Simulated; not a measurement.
# Charge states of V_Br in LiBr

A Br vacancy (V_Br) in LiBr (Fm3̄m), in a supercell of 54 atoms, by PBEsol. Formation energies are given with chemical potentials of the pure elements. For Br this is the Br-rich limit, where the defect costs the most; under Li-rich conditions every energy is 3.12 eV lower. The solid line is the lowest formation energy, dotted lines continue each charge state, and the slope is the charge.

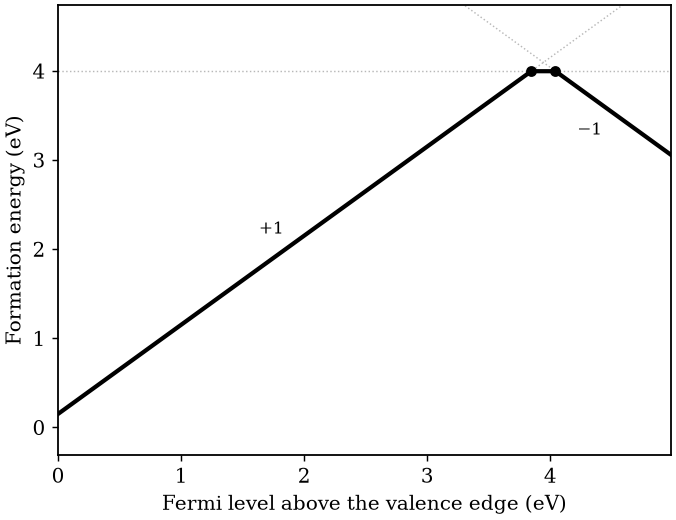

## Read from the plot

1. Which charge state is the lowest with the Fermi level 2.0 eV above the valence edge, and what does the defect cost there?
2. Where is the level ε(+1/0)?
3. Does it act as a donor or an acceptor when the Fermi level is in the middle of the gap?

## Answers

1. +1, at 2.15 eV.
2. 3.84 eV above the valence edge, which is 1.13 eV below the conduction edge.
3. As a donor: it is positively charged.

Charge states from +1 to −1 were run. Charged states carry corrections for the periodic images and the potential's zero, of up to 0.41 eV. PBEsol gives a gap of 4.98 eV, probably less than the measured one, and it can misplace deep levels by an eV or more.

Values given without a source come from calculations.

Wall times in the study that this comes from, which may hold more runs than are used here, all on 4 threads of Arm Neoverse V2, shared host:

| run | level | formula | atoms | charge | k-mesh | cutoff | runs | wall time |
| --- | --- | --- | --- | --- | --- | --- | --- | --- |
| relaxation of atoms | PBEsol | Li27Br26 | 53 | -1 | 1×1×1 | 420 eV | 1 | 28 s |
| relaxation of atoms | PBEsol, spin-polarised | Li27Br26 | 53 | 0 | 1×1×1 | 420 eV | 1 | 42 s |
| relaxation of atoms | PBEsol | Li27Br26 | 53 | +1 | 1×1×1 | 420 eV | 1 | 25 s |
| SCF | PBEsol | LiBr | 54 | 0 | 1×1×1 | 420 eV | 1 | 6.1 s |
| SCF and bands | PBEsol | LiBr | 2 | 0 | 9×9×9 | 420 eV | 2 | 0.62 to 0.63 s each |
| SCF, from a saved state | PBEsol | Li27Br26 | 53 | -1 | 2×2×2 | 420 eV | 1 | 46 s |
| SCF, from a saved state | PBEsol, spin-polarised | Li27Br26 | 53 | 0 | 2×2×2 | 420 eV | 2 | 89 to 99 s each |
| SCF and fields at the nuclei, from a saved state | PBEsol, spin-polarised | Li27Br26 | 53 | 0 | 2×2×2 | 420 eV | 1 | 96 s |
| SCF, from a saved state | PBEsol | Li27Br26 | 53 | +1 | 2×2×2 | 420 eV | 1 | 53 s |
| SCF | PBEsol | LiBr | 54 | 0 | 2×2×2 | 420 eV | 1 | 11 s |
| place-levels (post-processing) | PBEsol | Li27Br26 | 53 | 0 | – | – | 1 | 0.31 s |

Each time is that of one step. Some steps read the files of earlier runs, which need not all be listed here.
